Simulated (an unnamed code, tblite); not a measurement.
# The cluster Ti3F2: which spin state is lowest

Is the singlet the ground state of the cluster Ti3F2? Other spin states are computed and compared level by level.

Program: unnamed code, Gaussian basis. Level of theory: as each input shows. These are calculated values, not measurements.

Plan: triplet, relaxed (GFN1-xTB, GFN2-xTB, PBE0-D4/def2-TZVP, PBE-D4/def2-TZVP, r2SCAN-D4/def2-TZVP, r2SCAN0-D4/def2-TZVP, ωB97X-V/def2-TZVP, HF/STO-3G); quintet, relaxed (GFN1-xTB, GFN2-xTB, PBE0-D4/def2-TZVP, PBE-D4/def2-TZVP, r2SCAN-D4/def2-TZVP, r2SCAN0-D4/def2-TZVP, ωB97X-V/def2-TZVP, HF/STO-3G); broken-symmetry singlet, at the geometry of the singlet (PBE0-D4/def2-TZVP, PBE-D4/def2-TZVP, r2SCAN-D4/def2-TZVP); the singlet's energies come from earlier runs.

2 further runs of the same task are left out: 2 set aside as unsound or not needed. Runs told in other sessions of the task aren't counted.

## 1. The geometry

The singlet was relaxed beforehand with PBE0-D4/def2-SVP. At that level it is the lowest of the isomers that a small search found.

5 atoms, charge 0, spin multiplicity 1.

Atoms are counted from 1 here; the program's logs count them from 0.

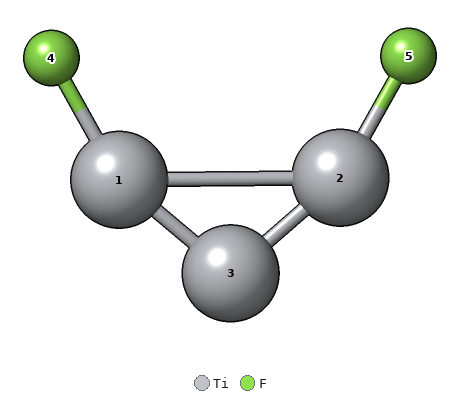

The geometry (titanium light grey, fluorine green); atoms are numbered from 1 in the order of the file.

As a file:

```
Ti   -0.91432   -0.64505    0.99457
Ti    1.36764    0.39091   -0.42553
Ti    0.96275   -0.52155    1.17889
F    -2.55512   -0.44618    0.26653
F     1.13905    1.22186   -2.01447
```

No spin-orbit coupling is included.

## 2. Relaxing the triplet

The input, in.yaml:

```yaml
crystal:
  periodic: [false, false, false]
  atoms:
    - {symbol: Ti, position_ang: [-0.914319, -0.645050, 0.994573]}
    - {symbol: Ti, position_ang: [1.367636, 0.390912, -0.425527]}
    - {symbol: Ti, position_ang: [0.962750, -0.521553, 1.178892]}
    - {symbol: F, position_ang: [-2.555124, -0.446181, 0.266531]}
    - {symbol: F, position_ang: [1.139046, 1.221862, -2.014468]}
basis:
  gaussian: {orbitals: def2-SVP}
magnetization: {spin_polarized: true, initial_magnetization: 2}
hamiltonian: {xc: pbe0, dispersion: d4}
scf: {lower_state_search: "off"}
output: {orbitals: {seedname: orbitals}}
relax: {f_tol: 0.02, max_steps: 100}
```

Run with:

```console
$ dft run in.yaml --threads 4 --pin off --events-out ev --progress --plain --max-ram 4787MiB
```

Standard output, cut to the lines that bear on the results:

```text
Functional definition: PBE0
  name "PBE0"
  cite "Adamo & Barone, J. Chem. Phys. 110, 6158 (1999) doi:10.1063/1.478522"
  cite "Perdew, Burke & Ernzerhof, Phys. Rev. Lett. 77, 3865 (1996) doi:10.1103/PhysRevLett.77.3865"
  parent pbe
[...]
1474 factors; integrals over basis functions are off by at most 2.2e-4 eV
[...]
mean field -74741.47375120 eV, -2746.6984987660 hartree, gradient 7.7e-6 eV, S^2 2.128397; 0 other end points of the search recorded, 0 dependent functions left out
[...]
reference -74741.47380340 eV, -2746.6985006845 hartree; 43, 41 occupied and 78, 80 virtual orbitals, 1474 factors
[...]
Total energy: -74742.55138978 eV, -2746.7381012536 hartree
Atom 0 at    -1.273530    -0.084844     0.892925 Å, force    -0.017880    -0.008337    -0.004024 eV/Å
Atom 1 at     1.127726     0.540094    -0.566602 Å, force     0.000550     0.001614    -0.005141 eV/Å
Atom 2 at     1.494292    -0.874989     1.491026 Å, force     0.000512    -0.001362     0.002296 eV/Å
Atom 3 at    -2.793326    -0.867283     0.352127 Å, force     0.016490     0.008163     0.005451 eV/Å
Atom 4 at     1.444828     1.287011    -2.169474 Å, force     0.000329    -0.000077     0.001417 eV/Å
Dipole moment:     0.539492    -0.062327     0.803618 e Å
Checks for a lower state left out: stability, starts, cluster_reference, orbital_swaps, neighbouring_geometries, increment
```

It took 4.2 min on 4 threads of Arm Neoverse V1, shared host.

Relaxation path: (the energy doesn't fall at every step)

```
step  energy from step 1 (eV)  largest force component (eV/Å)
   1                   0.0000                          2.9775
   2                  -0.2356                          1.2351
   3                  -0.3460                          0.9385
   4                  -0.4035                          0.6239
   5                  -0.4166                          0.3199
   6                  -0.4084                          1.0063
   7                  -0.4250                          0.1182
   8                  -0.4329                          0.2979
   9                  -0.4490                          0.8005
  10                  -0.4649                          0.7490
  11                  -0.4987                          0.7547
  12                  -0.5555                          1.4282
  13                  -0.7423                          0.8057
  14                  -0.8655                          0.2159
  15                  -0.8996                          0.4491
  16                  -0.9061                          0.4630
  17                  -0.9236                          0.2548
  18                  -0.9323                          0.1922
  19                  -0.9370                          0.1290
  20                  -0.9395                          0.2353
  21                  -0.9428                          0.1414
  22                  -0.9456                          0.1540
  23                  -0.9504                          0.0462
  24                  -0.9513                          0.0722
  25                  -0.9253                          1.0633
  26                  -0.9509                          0.0585
  27                  -0.9518                          0.0300
  28                  -0.9520                          0.0618
  29                  -0.9514                          0.0407
  30                  -0.9521                          0.0179
```

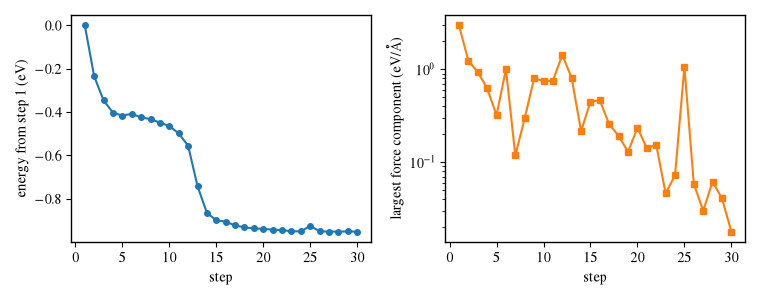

Energy and force, step by step.

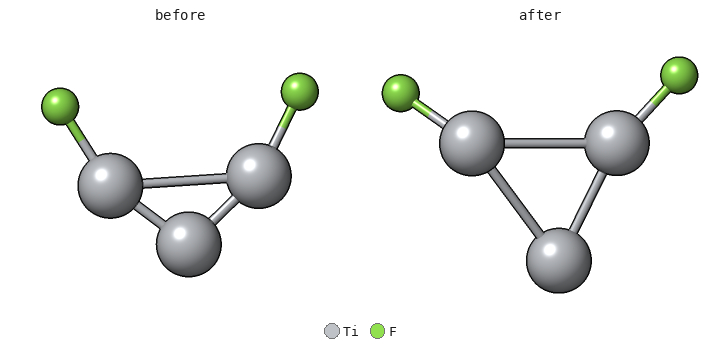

The geometry before (left) and after (right).

Close pairs (by a distance rule), those that changed most:

```csv
bond,before (Å),after (Å),change (Å)
Ti1–Ti3,1.890,2.940,+1.050
Ti2–Ti3,1.890,2.524,+0.634
Ti1–F4,1.806,1.793,-0.013
Ti2–F5,1.808,1.797,-0.011
Ti1–Ti2,2.880,2.879,-0.002
```

## 3. Triplet, first pass, PBE0-D4/def2-SVP

start.molden holds the orbitals of an earlier run on this state, given as this run's starting guess.

The input, in.yaml:

```yaml
crystal:
  periodic: [false, false, false]
  atoms:
    - {symbol: Ti, position_ang: [-1.273530, -0.084844, 0.892925]}
    - {symbol: Ti, position_ang: [1.127726, 0.540094, -0.566602]}
    - {symbol: Ti, position_ang: [1.494292, -0.874989, 1.491026]}
    - {symbol: F, position_ang: [-2.793326, -0.867283, 0.352127]}
    - {symbol: F, position_ang: [1.444828, 1.287011, -2.169474]}
basis:
  gaussian: {orbitals: def2-SVP, initial_orbitals: start.molden}
magnetization: {spin_polarized: true, initial_magnetization: 2}
hamiltonian: {xc: pbe0, dispersion: d4}
output: {orbitals: {seedname: orbitals}}
```

Launched as before.

Standard output, cut to the lines that bear on the results:

```text
Functional definition: PBE0
  name "PBE0"
  cite "Adamo & Barone, J. Chem. Phys. 110, 6158 (1999) doi:10.1063/1.478522"
  cite "Perdew, Burke & Ernzerhof, Phys. Rev. Lett. 77, 3865 (1996) doi:10.1103/PhysRevLett.77.3865"
  parent pbe
[...]
1302 factors; integrals over basis functions are off by at most 9.1e-4 eV
[...]
mean field -74742.43537174 eV, -2746.7338376693 hartree, gradient 4.5e-6 eV, S^2 4.828190; 17 other end points of the search recorded, 0 dependent functions left out
reference -74742.43542653 eV, -2746.7338396826 hartree; 43, 41 occupied and 78, 80 virtual orbitals, 1302 factors
Total energy: -74742.55139856 eV, -2746.7381015763 hartree
```

Run time: 5.9 min. Hardware: 4 threads of Arm Neoverse V1, shared host; peak memory 0.77 GiB.

From the report: HOMO -4.33 eV, LUMO -2.39 eV (over both spins); ⟨S²⟩ 4.828 (pure: 2.00). Doubts: spin contamination.

## 4. Triplet, GFN1-xTB

Tight binding, by tblite at 300 K electronic temperature and without a spin-polarisation term:

```python
tblite.interface.Calculator('GFN1-xTB', numbers, positions, charge=0, uhf=2).singlepoint()
```

Energy -387.1916 eV.

## 5. Triplet, GFN2-xTB

Tight binding, by tblite at 300 K electronic temperature and without a spin-polarisation term:

```python
tblite.interface.Calculator('GFN2-xTB', numbers, positions, charge=0, uhf=2).singlepoint()
```

Energy -386.2577 eV.

## 6. Triplet, PBE0-D4/def2-TZVP

in.yaml: that of step 3 with these lines changed.

```diff
@@ -9,5 +9,6 @@
 basis:
-  gaussian: {orbitals: def2-SVP, initial_orbitals: start.molden}
+  gaussian: {orbitals: def2-TZVP, initial_orbitals: start.molden}
 magnetization: {spin_polarized: true, initial_magnetization: 2}
 hamiltonian: {xc: pbe0, dispersion: d4}
+scf: {omitted_lower_state_checks: [starts]}
 output: {orbitals: {seedname: orbitals}}
```

The command is unchanged.

Standard output, cut to the lines that bear on the results:

```text
Functional definition: PBE0
  name "PBE0"
  cite "Adamo & Barone, J. Chem. Phys. 110, 6158 (1999) doi:10.1063/1.478522"
  cite "Perdew, Burke & Ernzerhof, Phys. Rev. Lett. 77, 3865 (1996) doi:10.1103/PhysRevLett.77.3865"
  parent pbe
[...]
1710 factors; their error is unknown
[...]
mean field -74758.54777348 eV, -2747.3259575116 hartree, gradient 7.1e-6 eV, S^2 4.857928; 0 other end points of the search recorded, 0 dependent functions left out
reference -74758.54781984 eV, -2747.3259592156 hartree; 43, 41 occupied and 154, 156 virtual orbitals, 1710 factors
Total energy: -74758.66379188 eV, -2747.3302211093 hartree
Checks for a lower state left out: starts
```

Wall time 45 s (4 threads of Arm Neoverse V1, shared host); peak memory 1.4 GiB.

HOMO -4.64 eV, LUMO -2.62 eV (over both spins); ⟨S²⟩ 4.858 (pure: 2.00). Doubts: spin contamination.

## 7. Triplet, PBE-D4/def2-TZVP

in.yaml: that of step 6 with these lines changed.

```diff
@@ -11,3 +11,3 @@
 magnetization: {spin_polarized: true, initial_magnetization: 2}
-hamiltonian: {xc: pbe0, dispersion: d4}
+hamiltonian: {xc: pbe, dispersion: d4}
 scf: {omitted_lower_state_checks: [starts]}
```

Launched as before.

Standard output, cut to the lines that bear on the results:

```text
Functional definition: PBE
  name "PBE"
  cite "Perdew, Burke & Ernzerhof, Phys. Rev. Lett. 77, 3865 (1996) doi:10.1103/PhysRevLett.77.3865"
  parent pbe
[...]
1551 factors; their error is unknown
[...]
mean field -74757.83659014 eV, -2747.2998220061 hartree, gradient 2.9e-6 eV, S^2 4.273811; 0 other end points of the search recorded, 0 dependent functions left out
reference -74757.83664835 eV, -2747.2998241452 hartree; 43, 41 occupied and 154, 156 virtual orbitals, 1551 factors
Total energy: -74757.97043620 eV, -2747.3047407580 hartree
Checks for a lower state left out: starts
```

It took 25 s on 4 threads of Arm Neoverse V1, shared host; peak memory 0.63 GiB.

HOMO -3.75 eV, LUMO -3.47 eV (over both spins); ⟨S²⟩ 4.274 (pure: 2.00). Doubts: spin contamination.

## 8. Triplet, r2SCAN-D4/def2-TZVP

in.yaml: that of step 7 with these lines changed.

```diff
@@ -11,3 +11,3 @@
 magnetization: {spin_polarized: true, initial_magnetization: 2}
-hamiltonian: {xc: pbe, dispersion: d4}
+hamiltonian: {xc: r2scan, dispersion: d4}
 scf: {omitted_lower_state_checks: [starts]}
```

Launched as before.

Standard output, cut to the lines that bear on the results:

```text
Functional definition: r2SCAN
  name "r2SCAN"
  cite "Furness, Kaplan, Ning, Perdew & Sun, J. Phys. Chem. Lett. 11, 8208 (2020) doi:10.1021/acs.jpclett.0c02405"
  cite "Furness, Kaplan, Ning, Perdew & Sun, J. Phys. Chem. Lett. 11, 9248 (2020) doi:10.1021/acs.jpclett.0c03077"
  parent r2scan
[...]
1551 factors; their error is unknown
[...]
mean field -74775.99962034 eV, -2747.9673010544 hartree, gradient 9.3e-6 eV, S^2 4.798749; 0 other end points of the search recorded, 0 dependent functions left out
reference -74775.99965730 eV, -2747.9673024129 hartree; 43, 41 occupied and 154, 156 virtual orbitals, 1551 factors
Total energy: -74776.02729686 eV, -2747.9683181480 hartree
Checks for a lower state left out: starts
```

Wall time 67 s (4 threads of Arm Neoverse V1, shared host); peak memory 0.72 GiB.

HOMO -3.85 eV, LUMO -3.22 eV (over both spins); ⟨S²⟩ 4.799 (pure: 2.00). Doubts: spin contamination.

## 9. Triplet, r2SCAN0-D4/def2-TZVP

in.yaml: that of step 8 with these lines changed.

```diff
@@ -11,3 +11,3 @@
 magnetization: {spin_polarized: true, initial_magnetization: 2}
-hamiltonian: {xc: r2scan, dispersion: d4}
+hamiltonian: {xc: {name: r2SCAN0}, dispersion: d4}
 scf: {omitted_lower_state_checks: [starts]}
```

Launched as before.

Standard output, cut to the lines that bear on the results:

```text
Functional definition: r2SCAN0
  name "r2SCAN0"
  cite "Bursch, Neugebauer, Ehlert & Grimme, J. Chem. Phys. 156, 134105 (2022) doi:10.1063/5.0086040"
  cite "Furness, Kaplan, Ning, Perdew & Sun, J. Phys. Chem. Lett. 11, 8208 (2020) doi:10.1021/acs.jpclett.0c02405"
  cite "Furness, Kaplan, Ning, Perdew & Sun, J. Phys. Chem. Lett. 11, 9248 (2020) doi:10.1021/acs.jpclett.0c03077"
  parent r2scan
[...]
1710 factors; their error is unknown
[...]
mean field -74772.82953962 eV, -2747.8508027367 hartree, gradient 9.3e-6 eV, S^2 4.993191; 0 other end points of the search recorded, 0 dependent functions left out
reference -74772.82956889 eV, -2747.8508038124 hartree; 43, 41 occupied and 154, 156 virtual orbitals, 1710 factors
Total energy: -74772.86600948 eV, -2747.8521429795 hartree
Checks for a lower state left out: starts
```

It took 89 s on 4 threads of Arm Neoverse V1, shared host; peak memory 1.5 GiB.

HOMO -4.78 eV, LUMO -2.48 eV (over both spins); ⟨S²⟩ 4.993 (pure: 2.00). Doubts: spin contamination.

## 10. Triplet, ωB97X-V/def2-TZVP

in.yaml: that of step 9 with these lines changed.

```diff
@@ -11,3 +11,3 @@
 magnetization: {spin_polarized: true, initial_magnetization: 2}
-hamiltonian: {xc: {name: r2SCAN0}, dispersion: d4}
+hamiltonian: {xc: {name: wB97X-V}}
 scf: {omitted_lower_state_checks: [starts]}
```

Launched as before.

Standard output, cut to the lines that bear on the results:

```text
Functional definition: wB97X-V
  name "wB97X-V"
  cite "Mardirossian & Head-Gordon, Phys. Chem. Chem. Phys. 16, 9904 (2014) doi:10.1039/C3CP54374A"
  cite "Becke, J. Chem. Phys. 107, 8554 (1997) doi:10.1063/1.475007"
  cite "Vydrov & Van Voorhis, J. Chem. Phys. 133, 244103 (2010) doi:10.1063/1.3521275"
[...]
      + integral(e_c_pw_opposite_spin*poly(b97_u_opposite, cos0, cos1)) + vv10(b, c)
[...]
1701 factors; their error is unknown
324 factors; integrals over basis functions are off by at most 1.2e-5 eV
[...]
mean field -74767.32477087 eV, -2747.6485062167 hartree, gradient 5.9e-6 eV, S^2 4.843142; 0 other end points of the search recorded, 0 dependent functions left out
reference -74767.32476938 eV, -2747.6485061618 hartree; 43, 41 occupied and 154, 156 virtual orbitals, 1701 factors
Total energy: -74767.32476938 eV, -2747.6485061618 hartree
Checks for a lower state left out: starts
```

Run time: 2.3 min. Hardware: 4 threads of Arm Neoverse V1, shared host; peak memory 1.8 GiB.

From the report: HOMO -6.29 eV, LUMO -0.87 eV (over both spins); ⟨S²⟩ 4.843 (pure: 2.00). Doubts: spin contamination.

## 11. Triplet, HF/STO-3G

in.yaml: that of step 10 with these lines changed.

```diff
@@ -9,5 +9,5 @@
 basis:
-  gaussian: {orbitals: def2-TZVP, initial_orbitals: start.molden}
+  gaussian: {orbitals: STO-3G}
 magnetization: {spin_polarized: true, initial_magnetization: 2}
-hamiltonian: {xc: {name: wB97X-V}}
+hamiltonian: {xc: hf}
 scf: {omitted_lower_state_checks: [starts]}
```

Same command.

Standard output, cut to the lines that bear on the results:

```text
Functional definition: HF
  name "HF"
  cite "Fock, Z. Phys. 61, 126 (1930) doi:10.1007/BF01340294"
  parent pbe
[...]
861 factors; integrals over basis functions are off by at most 1.3e-4 eV
[...]
mean field -73887.09345898 eV, -2715.3006021468 hartree, gradient 7.8e-6 eV, S^2 3.353654; 0 other end points of the search recorded, 0 dependent functions left out
reference -73887.09345898 eV, -2715.3006021468 hartree; 43, 41 occupied and 21, 23 virtual orbitals, 861 factors
Total energy: -73887.09345898 eV, -2715.3006021468 hartree
Checks for a lower state left out: starts
```

It took 2.7 s on 4 threads of Arm Neoverse V1, shared host.

From the report: HOMO -2.73 eV, LUMO 5.28 eV (over both spins); ⟨S²⟩ 3.354 (pure: 2.00). Doubts: spin contamination.

## 12. Fields of the triplet

Orbitals, density, ELF and potential are computed afterwards from the orbital file.

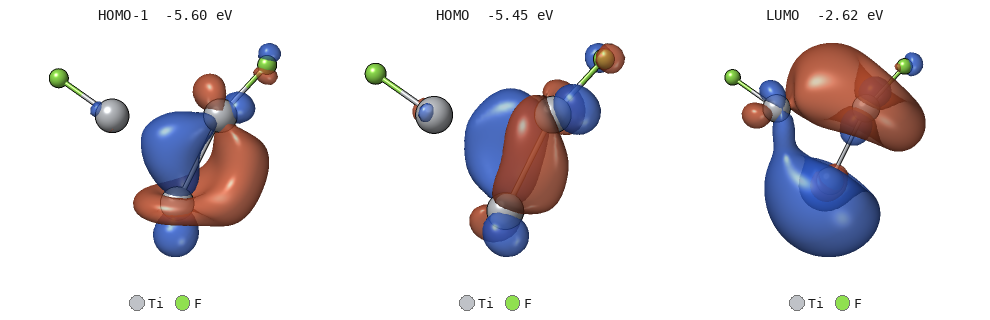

PBE0-D4/def2-TZVP orbitals (alpha spin) near the gap, drawn at the value that encloses 70 % of each; the two colours are the two signs.

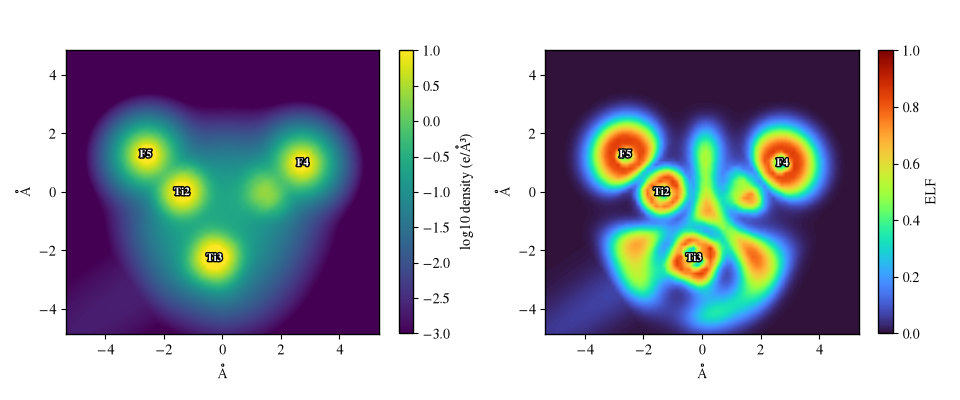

Density (left) and ELF (right) in a plane through or near 4 of the atoms.

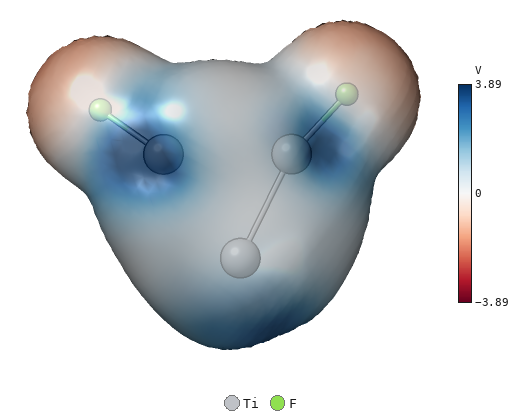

The potential that a unit positive charge feels on the 0.002 e/bohr³ surface, from -1.69 V near F4 to 3.89 V near Ti1.

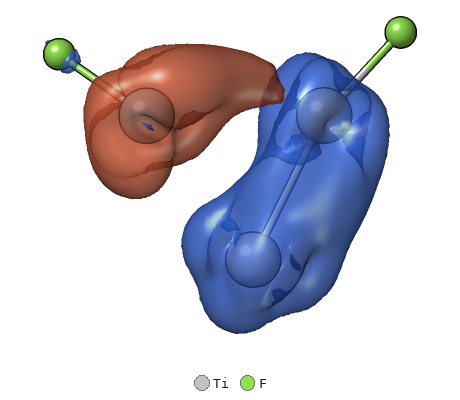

Spin density at ±0.08 e/Å³ (alpha excess blue, beta excess red).

## 13. Triplet less singlet

The singlet's energies are those of its earlier runs, whose logs aren't repeated here.

```csv
level,triplet less singlet (kcal/mol),time
GFN1-xTB,-338.7,-
HF/STO-3G†,-145.1,3.2 s
PBE-D4/def2-TZVP†,+9.3,28 s
r2SCAN-D4/def2-TZVP†,-10.0,75 s
PBE0-D4/def2-TZVP†,-21.3,51 s
r2SCAN0-D4/def2-TZVP†,-41.0,1.7 min
ωB97X-V/def2-TZVP†,-20.3,2.7 min
```

Times add the two runs. † marks a level with a doubtful state (flagged, unstable, out of aufbau order, or strongly spin-contaminated); such levels are left out of the summary. Tight binding without a spin term can't rank spin states.

(Continued in part 2 of 3.)
